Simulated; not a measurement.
# ScAl3: from the listed structure to its properties, part 2 of 2

Aim: for ScAl3, relax cell and atoms, see whether it has a gap, which orbitals make up the states near it and how charge is shared and compare with the cell as listed.

DFT PBE, scalar-relativistic, plane waves, PAW.

## 5. Electronic structure at the relaxed geometry

Input file input.yaml:

```yaml
crystal:
  lattice:
    - [-2.0116331885, 2.0116331885, 4.4088862371]
    - [2.0116331885, -2.0116331885, 4.4088862371]
    - [2.0116331885, 2.0116331885, -4.4088862371]
  atoms:
    - { symbol: Sc, position: [0.0, 0.0, 0.0] }
    - { symbol: Al, position: [0.75, 0.25, 0.5] }
    - { symbol: Al, position: [0.25, 0.75, 0.5] }
    - { symbol: Al, position: [0.5, 0.5, 0.0] }
basis:
  ecutwfc: 420
kpoints:
  mp_grid: { grid: [14, 14, 14] }
  band_path:
    path:
      - [[0.0, 0.0, 0.0], [0.0, 0.0, 0.5], [0.25, 0.25, 0.25], [0.0, 0.5, 0.0], [0.0, 0.0, 0.0], [0.5, 0.5, -0.5], [0.3020451, 0.6979549, -0.3020451]]
      - [[-0.3020451, 0.3020451, 0.3020451], [0.0, 0.0, 0.0]]
      - [[0.0, 0.0, 0.5], [-0.10409019, 0.10409019, 0.5]]
      - [[0.5, 0.5, -0.10409019], [0.5, 0.5, -0.5]]
    npoints: 14
hamiltonian:
  xc: pbe
scf:
  occupations: { method: gaussian, width: 0.1 }
  n_extra_bands: 10
output:
  forces: true
  stress: true
  eigenvalues: true
  populations: true
  dos: { projected: true, de: 0.02, nscf_kmesh: { grid: [21, 21, 21] } }
  bader: true
  write_density: true
  write_potential: true
  elf: true
  volumetric_format: npy
```

Command:

```sh
dft run input.yaml --threads 1 --pin off --max-ram 2560MiB --backend cpu --events-out ev --progress --plain --runs-dir out
```

The program printed:

```text
Warning: RAYON_NUM_THREADS=1 ignored (pool sized by the plan → 1); use --threads N
scf.n_extra_bands = 10 over 10 filled bands (N_el = 20.0): the run solves 20 bands
Engine: dft, aarch64-unknown-linux-gnu
Pseudopotentials: kind: paw
Pseudopotential: Sc, paw, valence charge 11, recommended cutoff 420 eV (normal), Sc.paw
Pseudopotential: Al, paw, valence charge 3, recommended cutoff 420 eV (normal), Al.paw
Functional definition: PBE
  parameter kappa = 0.804
  parameter beta = 0.06672455060314922
  exchange = pbe_x(kappa = kappa, mu = beta*pi^2/3)
  correlation = pbe_c(beta = beta)
Crystal: 4 atoms, lattice volume = 71.365 Å³
Basis set: ecut = 420 eV, 1371 PW (Γ), exchange–correlation on 72×72×72 points (8 copies of the dense FFT grid, shifted against one another)
Bands: 20, of which v1, the nominal top of the filled ones, is band 10 counted from 1 (9 counted from 0)
Symmetry: 16 space group operations
Space group: I4/mmm (ITA 139), of the structure as read, at distance tolerance 4.1e-5 Å
k-points: 244 of 2744
Non-local potential: Sc, projectors of the file, l = 0: 3, l = 1: 2, l = 2: 3, l = 3: 1
Non-local potential: Al, projectors of the file, l = 0: 2, l = 1: 2, l = 2: 1
PAW form: soft (Blöchl's): semilocal exchange-correlation on the pseudo side does not see the compensation charge
PAW one-centre angular grid: Sc, 590 points (default); XC on 64 Gauss nodes
PAW one-centre angular grid: Al, 110 points (default); XC on 64 Gauss nodes
Initial density: superposition of atomic densities (neutral atoms: chi_scale 0, normalization atom), corrected by the library's trained network
Initial wavefunctions: pseudopotential atomic-orbital guess
Functional: x = pbe(κ = 0.804, μ = 0.2195149727645171), c = pbe(β = 0.06672455060314922)
SCF iter   1: F=—  HF=-3749.781210 eV  |F-HF|=—  |Δ(HF+E_count)|=         —  Δρ=3.15e-3  dr2=1.42e-2  ethr=1.77e-3  ⟨swp⟩=5.4  Hψ=26061  notcnv=0  defer=70
preconditioner: auto → Kerker (q_TF=auto, 2.207 Å⁻¹)  [metal: Δε(μ)=0.004 eV  Ē_g=7.393 eV  σ=0.100 eV  W_gap=0.02  n_scr=10 (ndim 8)  ℏωp=15.2 eV  f_vac=0.000  D(μ)=2.16/eV (n_scr^D=14)]
SCF iter   2: F=—  HF=-3749.778661 eV  |F-HF|=—  |Δ(HF+E_count)|=   2.55e-3  Δρ=1.95e-3  dr2=5.69e-3  ethr=7.12e-5  ⟨swp⟩=1.0  Hψ=6832  notcnv=0  defer=113
SCF iter   3: F=—  HF=-3749.777216 eV  |F-HF|=—  |Δ(HF+E_count)|=   1.45e-3  Δρ=1.99e-4  dr2=2.90e-5  ethr=2.85e-5  ⟨swp⟩=2.3  Hψ=5161  notcnv=0  defer=113
SCF iter   4: F=—  HF=-3749.777235 eV  |F-HF|=—  |Δ(HF+E_count)|=   1.95e-5  Δρ=4.73e-5  dr2=2.26e-6  ethr=1.45e-7  ⟨swp⟩=2.6  Hψ=6539  notcnv=0  defer=113
iter 5 did not close the SCF: its close was put off for the readings that it lacked (scf_convergence_deferred on its scf_iter line)
SCF iter   5: F=-3749.777235 eV  HF=-3749.777235 eV  |F-HF|=4.91e-8  |Δ(HF+E_count)|=   4.18e-7  Δρ=9.34e-6  dr2=9.62e-8  ethr=1.13e-8  ⟨swp⟩=2.6  Hψ=6043  notcnv=0  defer=113
SCF iter   6: F=-3749.777235 eV  HF=-3749.777235 eV  |F-HF|=5.79e-10  |Δ(HF+E_count)|=   1.37e-8  Δρ=1.57e-6  dr2=1.76e-9  ethr=4.81e-10  ⟨swp⟩=8.7  Hψ=28773  notcnv=0
SCF 1 converged in 6 iterations: F = -3749.777235 eV  dr2 = 1.76e-9
NSCF: frozen V_eff on 130 k-points
NSCF: frozen V_eff on 726 k-points
SCF converged after 6 iterations
Free energy (F): -3749.777235 eV
Harris-Foulkes:  -3749.777235 eV  (|F-HF|=5.79e-10)
Internal energy: -3749.766158 eV  (E = F + TS)
E sigma→0 (E₀):  -3749.771696 eV
Entropy (-TS):   -0.011077 eV (-2.769 meV/atom)
Fermi energy:    8.400846 eV
--- Per-component energies (eV) ---
  E_band       = -135.385688
  E_kinetic    = 330.374406
  E_local      = -1020.321698  (includes V_loc(G=0)·N_el)
  E_nonlocal   = 114.503757
  E_hartree    = 392.290068
  E_xc         = -224.027638
  E_vxc        = -216.720207  (∫ρ·V_xc dr)
  E_paw        = -2358.062791  (= ΣΔE_a)
  E_vpaw       = -127.802588  (= ΣTr[D̂ρ^β])
  E_aug_tail   = 0.000004  (compensation charges beyond the density's cutoff)
  E_ewald      = -984.522265
  E_smearing   = -0.011077  (= −TS)
  E_closure    = 0.000000  (closes the sum)
  Σ components = -3749.777235   (vs F -3749.777235, Δ=0.00e0)
--- Forces (eV/Å), atoms counted from 1 ---
  atom   1  Sc     0.00000000     0.00000000     0.00000000
  atom   2  Al    -0.00000000     0.00000000     0.00000000
  atom   3  Al     0.00000000     0.00000000     0.00000000
  atom   4  Al     0.00000000     0.00000000     0.00000000
  max |Σ_I F_I| component: 6.94e-18 eV/Å
--- Stress (GPa, compression-positive) ---
        0.000084       0.000000       0.000000
        0.000000       0.000084      -0.000000
        0.000000       0.000000      -0.009341
  P = ⅓ Tr σ = -0.0031 GPa (-0.031 kbar)
--- Band table (eV; the first three rows and the last of 244) ---
  k-point 0: bands = ["-40.4749", "-19.1677", "-19.1492", "-19.1492", "-1.0083", "5.8727", "6.1722", "7.3907", "7.3907", "7.5162", "9.8379", "9.9795", "9.9795", "10.1273", "10.7018", "12.8834", "12.8834", "12.9904", "14.0523", "15.5119"]
  k-point 1: bands = ["-40.4748", "-19.1674", "-19.1510", "-19.1507", "-0.9113", "5.9516", "6.0993", "6.9751", "7.3531", "7.3830", "9.1573", "10.2081", "10.3711", "10.6331", "10.7361", "12.9190", "12.9340", "13.1586", "14.3794", "15.3451"]
  k-point 2: bands = ["-40.4743", "-19.1668", "-19.1557", "-19.1547", "-0.6230", "5.9026", "6.1581", "6.2223", "7.0068", "7.3866", "8.1693", "10.7035", "10.8430", "10.8981", "11.3978", "12.6839", "13.1019", "13.5571", "13.9121", "15.1800"]
  k-point 243: bands = ["-40.4748", "-19.1729", "-19.1498", "-19.1498", "0.5206", "1.3986", "6.6324", "7.4207", "7.4207", "8.6212", "9.8838", "9.8838", "10.3068", "11.9597", "13.0781", "13.7456", "14.0272", "14.0272", "14.2299", "15.7558"]
--- Löwdin populations: 4 sites ---
  site symbol       q [e]
     0     Sc     10.4736
     1     Al      3.1567
     2     Al      3.1567
     3     Al      3.0873
  spilling = 0.006280 (of n_electrons = 20.000000)
--- Bader charges: 4 sites ---
  site symbol  charge [e]  shift [e]
     0     Sc      1.2034     0.0000
     1     Al     -0.4259     0.0000
     2     Al     -0.4260     0.0000
     3     Al     -0.3515     0.0000
  estimated error of the sums over rays = 6.4e-4 e
```

Wall time 81 s (1 thread of Arm Neoverse V1, shared host); peak memory 0.81 GiB.

Per atom:

```
atom  Löwdin electrons  Bader charge (e)  Bader volume (Å³)
 Sc1             10.47             +1.20               12.3
 Al2              3.16             -0.43               19.9
 Al3              3.16             -0.43               19.9
 Al4              3.09             -0.35               19.4
```

bands.tsv at the labelled points (eV, zero at the Fermi level; the bands nearest the Fermi level):

```tsv
point	band 7	band 8	band 9	band 10	band 11	band 12	band 13	band 14
Γ	-2.23	-1.01	-1.01	-0.89	1.44	1.58	1.58	1.73
X	-4.27	-3.41	-2.42	-1.88	-0.49	2.54	2.75	2.95
P	-4.65	-3.86	-1.51	-1.51	-0.90	1.12	2.60	2.97
N	-3.15	-2.79	-0.70	0.36	1.13	1.82	2.69	2.71
Γ	-2.23	-1.01	-1.01	-0.89	1.44	1.58	1.58	1.73
M	-1.77	-0.98	-0.98	0.22	1.48	1.48	1.91	3.56
S	-5.12	-0.78	-0.26	-0.15	1.14	2.08	2.30	2.75
S0	-5.12	-0.78	-0.26	-0.15	1.14	2.08	2.30	2.75
Γ	-2.23	-1.01	-1.01	-0.89	1.44	1.58	1.58	1.73
X	-4.27	-3.41	-2.42	-1.88	-0.49	2.54	2.75	2.95
R	-4.74	-3.26	-1.99	-0.99	-0.35	2.38	2.48	2.73
G	-4.74	-3.26	-1.99	-0.99	-0.35	2.38	2.48	2.73
M	-1.77	-0.98	-0.98	0.22	1.48	1.48	1.91	3.56
```

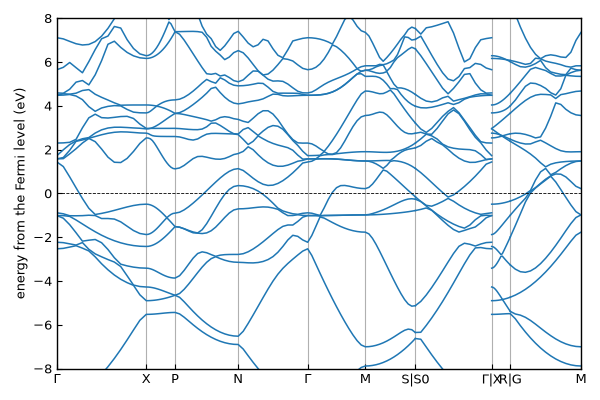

Bands along the path. Deeper bands lie below the window drawn.

States per cell in windows of 1 eV, from dos.tsv and pdos.tsv (zero at the Fermi level):

```csv
from,to,total,Sc 3d,Al 3s,Al 3p
-8,-7,0.75,0.02,0.32,0.34
-7,-6,0.94,0.05,0.36,0.47
-6,-5,0.98,0.10,0.34,0.51
-5,-4,1.24,0.14,0.42,0.62
-4,-3,1.25,0.17,0.34,0.68
-3,-2,1.59,0.24,0.30,0.98
-2,-1,2.18,0.49,0.27,1.34
-1,0,2.52,0.98,0.20,1.27
0,1,1.62,0.92,0.09,0.54
1,2,1.94,0.95,0.18,0.61
2,3,3.83,2.10,0.41,0.90
3,4,2.67,1.13,0.63,0.62
4,5,3.31,1.21,0.50,1.07
5,6,2.18,0.46,0.36,0.97
```

A further 9 or so states lie below the table's range.

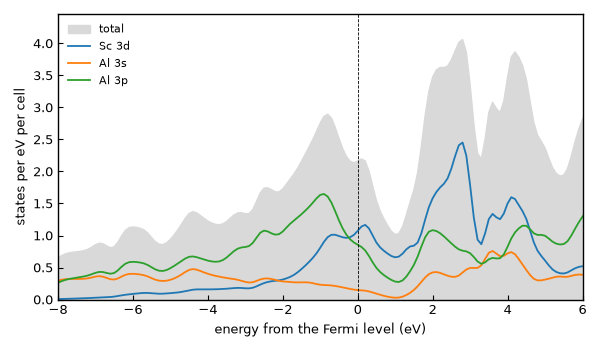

Total and projected density of states, smoothed over about 0.40 eV.

The maps below are laid out on this run's own conventional cell (a, b, c = 4.023, 4.023, 8.818 Å).

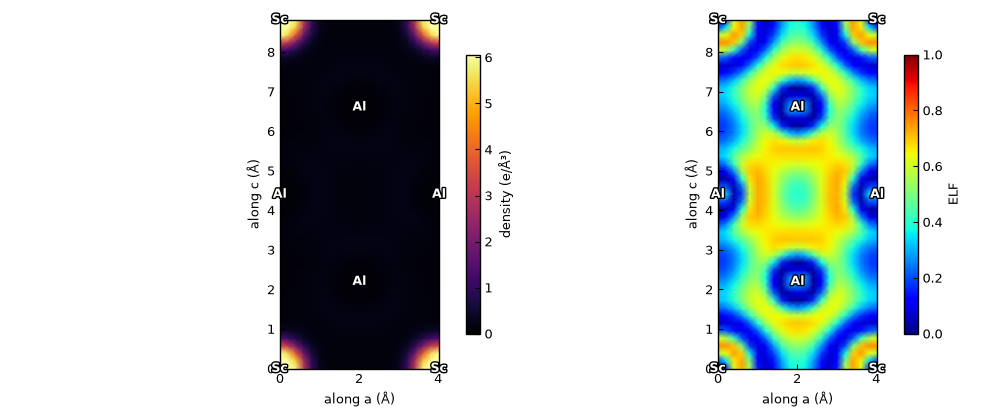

Density (left) and ELF (right) in a lattice plane of the grid's cell (edges 4.02 and 8.82 Å, at 0.000 of the third edge), which holds Sc and Al. Only atoms in the plane are labelled; the density scale stops at 6.06 e/Å³. Both are smooth fields of the valence electrons: close to the nuclei they are not physical.

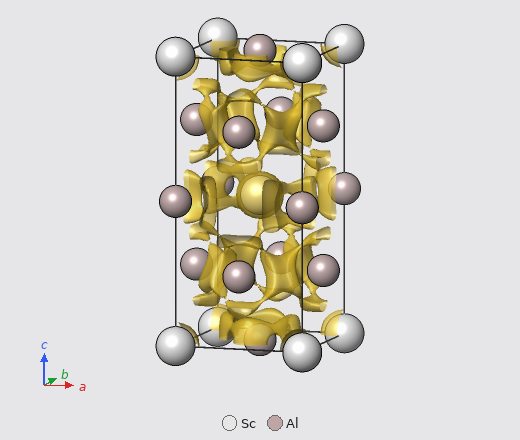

Surface of ELF = 0.67, drawn in one cell.

Outside the cores ELF peaks at 0.73 on the Al–Al line, 1.1 Å from Al.

## 6. A run with other settings

Input file input.yaml:

```yaml
crystal:
  lattice:
    - [-2.0116331885, 2.0116331885, 4.4088862371]
    - [2.0116331885, -2.0116331885, 4.4088862371]
    - [2.0116331885, 2.0116331885, -4.4088862371]
  atoms:
    - { symbol: Sc, position: [0.0, 0.0, 0.0] }
    - { symbol: Al, position: [0.75, 0.25, 0.5] }
    - { symbol: Al, position: [0.25, 0.75, 0.5] }
    - { symbol: Al, position: [0.5, 0.5, 0.0] }
basis:
  ecutwfc: 420
kpoints:
  mp_grid: { grid: [0, 14, 14] }
hamiltonian:
  xc: pbe
scf:
  occupations: { method: gaussian, width: 0.1 }
  max_iter: 50
output:
  forces: true
  eigenvalues: true
  stress: true
```

Command:

```sh
dft run input.yaml --threads 1 --pin off --max-ram 2560MiB --backend cpu --events-out ev --progress --plain --runs-dir out
```

The program printed:

```text
Error: invalid value for `kpoints.mp_grid.grid`: each dimension must be in 1..=255
```

It took 0.05 s on 1 thread of Arm Neoverse V1, shared host; peak memory 0.07 GiB.

## 7. Why it ended so

The program refused the input before any cycle. It says: «invalid value for `kpoints.mp_grid.grid`: each dimension must be in 1..=255»

The suspect setting: kpoints.mp_grid.grid is [0, 14, 14]. No mesh follows from the k-point block as it stands.

Fix: set kpoints.mp_grid.grid to [14, 14, 14].

## 8. The cell as listed, for comparison

Input file input.yaml:

```yaml
crystal:
  lattice:
    - [-2.012795, 2.012795, 4.423196]
    - [2.012795, -2.012795, 4.423196]
    - [2.012795, 2.012795, -4.423196]
  atoms:
    - { symbol: Sc, position: [0.0, 0.0, 0.0] }
    - { symbol: Al, position: [0.75, 0.25, 0.5] }
    - { symbol: Al, position: [0.25, 0.75, 0.5] }
    - { symbol: Al, position: [0.5, 0.5, 0.0] }
basis:
  ecutwfc: 420
kpoints:
  mp_grid: { grid: [14, 14, 14] }
hamiltonian:
  xc: pbe
scf:
  occupations: { method: gaussian, width: 0.1 }
output:
  forces: true
  stress: true
  eigenvalues: true
  populations: true
```

Command:

```sh
dft run input.yaml --threads 1 --pin off --max-ram 2560MiB --backend cpu --events-out ev --progress --plain --runs-dir out
```

The program printed, shortened:

```text
[...]
SCF converged after 6 iterations
Free energy (F): -3749.776772 eV
[...]
E sigma→0 (E₀):  -3749.771195 eV
Entropy (-TS):   -0.011153 eV (-2.788 meV/atom)
Fermi energy:    8.351933 eV
[...]
--- Forces (eV/Å), atoms counted from 1 ---
  atom   1  Sc     0.00000000     0.00000000    -0.00000000
  atom   2  Al     0.00000000    -0.00000000     0.00000000
  atom   3  Al    -0.00000000     0.00000000    -0.00000000
  atom   4  Al     0.00000000     0.00000000     0.00000000
[...]
--- Stress (GPa, compression-positive) ---
       -0.254210      -0.000000       0.000000
       -0.000000      -0.254210      -0.000000
        0.000000      -0.000000      -0.540253
  P = ⅓ Tr σ = -0.3496 GPa (-3.496 kbar)
--- Band table (eV; the first three rows and the last of 244) ---
  k-point 0: bands = ["-40.5362", "-19.2270", "-19.2090", "-19.2090", "-1.0327", "5.8064", "6.1146", "7.3577", "7.3577", "7.4823", "9.7801", "9.9362", "9.9362", "10.0801"]
[...]
--- Löwdin populations: 4 sites ---
  site symbol       q [e]
     0     Sc     10.4700
     1     Al      3.1571
     2     Al      3.1571
     3     Al      3.0902
  spilling = 0.006275 (of n_electrons = 20.000000)
```

Wall time 17 s (1 thread of Arm Neoverse V1, shared host); peak memory 0.49 GiB.

Site by site:

```
atom  Löwdin electrons
 Sc1             10.47
 Al2              3.16
 Al3              3.16
 Al4              3.09
```

## 9. What came out

This closing draws on all 2 parts.

```
                                                                    quantity                                                                      value
                                                 relaxed cell (conventional)  a = 4.023 Å, b = 4.023 Å, c = 8.818 Å, α = 90.00°, β = 90.00°, γ = 90.00°
                                                        space group (0.01 Å)                                                           I4/mmm (No. 139)
                                                                      volume                                                              17.84 Å³/atom
     formation energy (elements from runs with the same settings, not shown)                                                              -0.36 eV/atom
                                                                         gap                                                               none (metal)
                                                   states at the Fermi level                                                       2.11 per eV per cell
                                                               Bader charges                                              Sc +1.20, Al -0.43 to -0.35 e
                                                                 listed cell            0.1 meV/atom above the relaxed cell, -0.3 GPa, gap none (metal)
step 4, run with mp_grid.grid [9, 9, 9], dispersion d3bjatm (against step 3)                    -341.1 meV/atom; the pressure goes from 0.0 to -3.0 GPa
                  step 6, run with mp_grid.grid [0, 14, 14] (against step 5)                                                                    refused
```

Relaxation left the volume within 0.5 % of the start. There is no gap at this level. Of the projected weight within 0.25 eV of the Fermi level, the largest part is Sc 3d (51 %) and Al 3p (41 %). Bader charges reach 1.2 e, so charge transfer in this metal is strong. Held at the listed cell, the crystal is under -0.3 GPa and lies 0.1 meV/atom higher.
